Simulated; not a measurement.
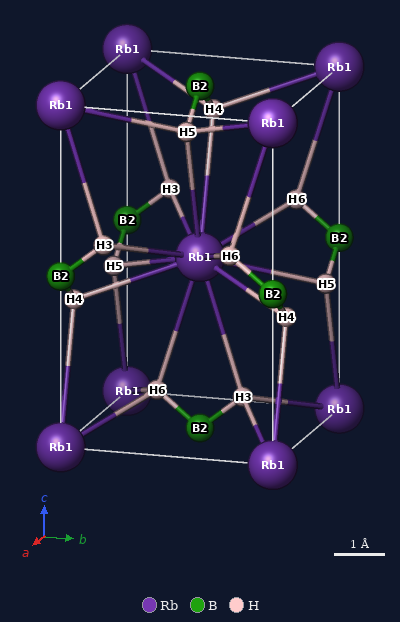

The input geometry of the first run (ball-and-stick view of the cell 2 times as large as that of the calculation, set on its symmetry axes, seen slightly off an axis; atoms are numbered from 1 in the order of the input).

## Two runs on RbBH$_{4}$

System: RbBH$_{4}$ (I-4m2, 6 atoms in the cell).
Method of the first run: DFT PBE, scalar-relativistic, plane waves, PAW, no spin polarisation.

The structure derives from a Materials Project entry. Text and figures count atoms from 1; the logs count them from 0 in places.

### Input file, the first run
```yaml
crystal:
  lattice:
    - [0.0, 3.5942560035, 3.1858323023]
    - [3.1858323023, 0.0, 3.1858323023]
    - [3.1858323023, 3.5942560035, 0.0]
  atoms:
    - { symbol: Rb, position: [0.0, 0.0, 0.0] }
    - { symbol: B, position: [0.5, 0.5, 0.5] }
    - { symbol: H, position: [0.6010972878, 0.6010972878, 0.6010972878] }
    - { symbol: H, position: [0.1967081367, 0.6010972878, 0.6010972878] }
    - { symbol: H, position: [0.6010972878, 0.6010972878, 0.1967081367] }
    - { symbol: H, position: [0.6010972878, 0.1967081367, 0.6010972878] }
basis:
  ecutwfc: 520.0
kpoints:
  mp_grid: { grid: [6, 6, 6] }
hamiltonian:
  xc: pbe
scf:
  occupations: { method: gaussian, width: 0.05 }
output:
  forces: true
  stress: true
  eigenvalues: true
```

Command:
```bash
dft run input.yaml --threads 1 --pin off --max-ram 2048MiB --backend cpu --events-out ev --progress --plain --runs-dir out
```

Hardware: 1 thread of Arm Neoverse V1, 24 GiB of memory available, shared host.

### Output, shortened to warnings, some set-up lines, iterations and results (the first run)
```
Basis set: ecut = 520 eV, 1945 PW (Γ), exchange–correlation on 72×72×72 points (8 copies of the dense FFT grid, shifted against one another)
Symmetry: 8 space group operations
k-points: 30 of 216 (time reversal used)
Initial density: superposition of atomic densities (neutral atoms: chi_scale 0, normalization atom), corrected by the library's trained network
[...]
SCF iter   1: F=—  HF=-3488.731040 eV  |F-HF|=—  |Δ(HF+E_count)|=         —  Δρ=1.26e-3  dr2=1.56e-3  ethr=1.77e-3  ⟨swp⟩=6.2  Hψ=2871  notcnv=0
SCF iter   2: F=—  HF=-3488.732480 eV  |F-HF|=—  |Δ(HF+E_count)|=   1.44e-3  Δρ=5.56e-4  dr2=2.92e-4  ethr=9.77e-6  ⟨swp⟩=2.1  Hψ=963  notcnv=0  defer=9
SCF iter   3: F=—  HF=-3488.732959 eV  |F-HF|=—  |Δ(HF+E_count)|=   4.79e-4  Δρ=2.28e-4  dr2=4.84e-5  ethr=1.82e-6  ⟨swp⟩=2.0  Hψ=578  notcnv=0  defer=2
SCF iter   4: F=—  HF=-3488.733000 eV  |F-HF|=—  |Δ(HF+E_count)|=   4.14e-5  Δρ=5.81e-5  dr2=1.77e-6  ethr=3.02e-7  ⟨swp⟩=2.0  Hψ=494  notcnv=0  defer=2
SCF iter   5: F=-3488.733006 eV  HF=-3488.733006 eV  |F-HF|=1.10e-7  |Δ(HF+E_count)|=   5.80e-6  Δρ=1.09e-5  dr2=7.08e-8  ethr=1.10e-8  ⟨swp⟩=2.0  Hψ=583  notcnv=0  defer=2
SCF iter   6: F=-3488.733006 eV  HF=-3488.733006 eV  |F-HF|=2.95e-9  |Δ(HF+E_count)|=   1.35e-7  Δρ=1.68e-6  dr2=2.11e-9  ethr=4.42e-10  ⟨swp⟩=5.4  Hψ=2111  notcnv=0
SCF 1 converged in 6 iterations: F = -3488.733006 eV  dr2 = 2.11e-9
SCF converged after 6 iterations
Free energy (F): -3488.733006 eV
Harris-Foulkes:  -3488.733006 eV  (|F-HF|=2.95e-9)
Internal energy: -3488.733006 eV  (E = F + TS)
E sigma→0 (E₀):  -3488.733006 eV
Fermi energy:    2.907052 eV
--- Per-component energies (eV) ---
  E_band       = -109.817435
  E_kinetic    = 305.257163
  E_local      = -695.099885  (includes V_loc(G=0)·N_el)
  E_nonlocal   = 192.246262
  E_hartree    = 178.278240
  E_xc         = -202.165381
  E_vxc        = -225.840468  (∫ρ·V_xc dr)
  E_paw        = -2699.322225  (= ΣΔE_a)
  E_vpaw       = -42.935647  (= ΣTr[D̂ρ^β])
  E_aug_tail   = -0.001489  (compensation charges beyond the density's cutoff)
  E_ewald      = -567.925692
  E_smearing   = -0.000000  (= −TS)
  E_closure    = -0.000000  (closes the sum)
  Σ components = -3488.733006   (vs F -3488.733006, Δ=0.00e0)
--- Forces (eV/Å), atoms counted from 1 ---
  atom   1  Rb     0.00000000     0.00000000    -0.00000000
  atom   2  B      0.00000000     0.00000000     0.00000000
  atom   3  H      0.89485066     0.57632377     0.89485066
  atom   4  H      0.89485066    -0.57632377    -0.89485066
  atom   5  H     -0.89485066    -0.57632377     0.89485066
  atom   6  H     -0.89485066     0.57632377    -0.89485066
  max |Σ_I F_I| component: 4.44e-16 eV/Å
--- Stress (GPa, compression-positive) ---
        9.996199       0.000000       0.000000
        0.000000       3.991467       0.000000
        0.000000       0.000000       9.996199
  P = ⅓ Tr σ = 7.9946 GPa (79.946 kbar)
```

The input of the second run differs as follows (lines with − go, lines with + come):
```diff
-    - [0.0, 3.5942560035, 3.1858323023]
-    - [3.1858323023, 0.0, 3.1858323023]
-    - [3.1858323023, 3.5942560035, 0.0]
+    - [0.0, 3.8093711243, 3.3765033898]
+    - [3.3765033898, 0.0, 3.3765033898]
+    - [3.3765033898, 3.8093711243, 0.0]
```

Predict how the results change.

With the same functional and potentials, the second run lies 52.4 meV per atom lower. The gap on the mesh goes from 5.77 to 5.74 eV. The pressure goes from 7.99 to 0.19 GPa. The largest force goes from 1.391 to 0.339 eV/Å. The volume per atom goes from 12.16 to 14.48 Å³. The number of SCF iterations is the same. The plane waves at Γ go from 1945 to 2335.

### Output, shortened to warnings, some set-up lines, iterations and results (the second run)
```
Basis set: ecut = 520 eV, 2335 PW (Γ), exchange–correlation on 80×72×80 points (8 copies of the dense FFT grid, shifted against one another)
Symmetry: 8 space group operations
k-points: 30 of 216 (time reversal used)
Initial density: superposition of atomic densities (neutral atoms: chi_scale 0, normalization atom), corrected by the library's trained network
[...]
SCF iter   1: F=—  HF=-3489.044831 eV  |F-HF|=—  |Δ(HF+E_count)|=         —  Δρ=8.78e-4  dr2=8.25e-4  ethr=1.77e-3  ⟨swp⟩=6.1  Hψ=2896  notcnv=0
SCF iter   2: F=—  HF=-3489.046624 eV  |F-HF|=—  |Δ(HF+E_count)|=   1.79e-3  Δρ=4.59e-4  dr2=1.87e-4  ethr=5.16e-6  ⟨swp⟩=2.2  Hψ=1006  notcnv=0  defer=15
SCF iter   3: F=—  HF=-3489.047216 eV  |F-HF|=—  |Δ(HF+E_count)|=   5.92e-4  Δρ=1.85e-4  dr2=3.42e-5  ethr=1.17e-6  ⟨swp⟩=2.0  Hψ=643  notcnv=0  defer=4
SCF iter   4: F=—  HF=-3489.047271 eV  |F-HF|=—  |Δ(HF+E_count)|=   5.50e-5  Δρ=3.59e-5  dr2=8.62e-7  ethr=2.14e-7  ⟨swp⟩=2.0  Hψ=533  notcnv=0  defer=4
SCF iter   5: F=-3489.047275 eV  HF=-3489.047275 eV  |F-HF|=1.03e-7  |Δ(HF+E_count)|=   3.86e-6  Δρ=7.31e-6  dr2=2.68e-8  ethr=5.39e-9  ⟨swp⟩=2.0  Hψ=586  notcnv=0  defer=4
SCF iter   6: F=-3489.047275 eV  HF=-3489.047275 eV  |F-HF|=1.53e-9  |Δ(HF+E_count)|=   1.19e-7  Δρ=9.59e-7  dr2=6.02e-10  ethr=1.68e-10  ⟨swp⟩=5.1  Hψ=1901  notcnv=0
SCF 1 converged in 6 iterations: F = -3489.047275 eV  dr2 = 6.02e-10
SCF converged after 6 iterations
Free energy (F): -3489.047275 eV
Harris-Foulkes:  -3489.047275 eV  (|F-HF|=1.53e-9)
Internal energy: -3489.047275 eV  (E = F + TS)
E sigma→0 (E₀):  -3489.047275 eV
Fermi energy:    1.998928 eV
--- Per-component energies (eV) ---
  E_band       = -125.460956
  E_kinetic    = 297.946035
  E_local      = -737.689502  (includes V_loc(G=0)·N_el)
  E_nonlocal   = 190.948630
  E_hartree    = 194.227985
  E_xc         = -199.751431
  E_vxc        = -222.665890  (∫ρ·V_xc dr)
  E_paw        = -2698.872671  (= ΣΔE_a)
  E_vpaw       = -42.455137  (= ΣTr[D̂ρ^β])
  E_aug_tail   = -0.001383  (compensation charges beyond the density's cutoff)
  E_ewald      = -535.854938
  E_smearing   = -0.000000  (= −TS)
  E_closure    = 0.000000  (closes the sum)
  Σ components = -3489.047275   (vs F -3489.047275, Δ=0.00e0)
--- Forces (eV/Å), atoms counted from 1 ---
  atom   1  Rb     0.00000000     0.00000000     0.00000000
  atom   2  B      0.00000000     0.00000000    -0.00000000
  atom   3  H      0.09667588    -0.31074773     0.09667588
  atom   4  H      0.09667588     0.31074773    -0.09667588
  atom   5  H     -0.09667588     0.31074773     0.09667588
  atom   6  H     -0.09667588    -0.31074773    -0.09667588
  max |Σ_I F_I| component: 8.33e-17 eV/Å
--- Stress (GPa, compression-positive) ---
        1.582151       0.000000       0.000000
        0.000000      -2.584146       0.000000
        0.000000       0.000000       1.582151
  P = ⅓ Tr σ = 0.1934 GPa (1.934 kbar)
```

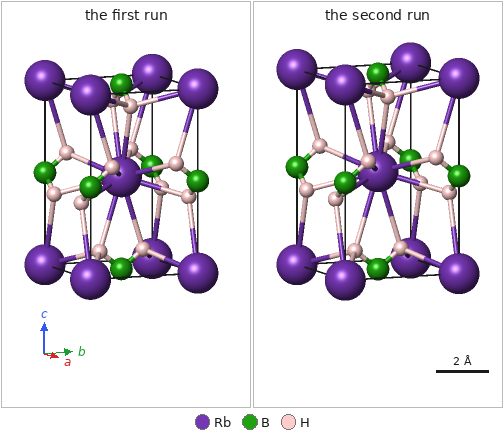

The two input geometries at one scale (ball-and-stick view of the cell 2 times as large as that of the calculation, set on its symmetry axes, seen slightly off an axis). The atoms keep their places relative to the cell (all moves are under 0.005 Å). Cell: a = b 4.505 → 4.775 Å (+6.0 %), c 7.189 → 7.619 Å (+6.0 %). Volume +19.1 %. Among the contacts that change: H–Rb 3.009 → 3.189 Å, H–Rb 2.721 → 2.884 Å, B–H 1.165 → 1.235 Å.

### The two runs side by side

| quantity | the first run | the second run |
| --- | --- | --- |
| outcome | converged | converged |
| free energy per atom (eV) | −581.4555 | −581.5079 |
| gap on the mesh (eV) | 5.77 | 5.74 |
| pressure (GPa) | 7.99 | 0.19 |
| volume per atom (Å³) | 12.16 | 14.48 |
| largest force (eV/Å) | 1.391 | 0.339 |
| SCF iterations | 6 | 6 |
| irreducible k-points | 30 | 30 |
| plane waves at Γ | 1945 | 2335 |
| wall time (shared host) | 4.7 s | 5.2 s |
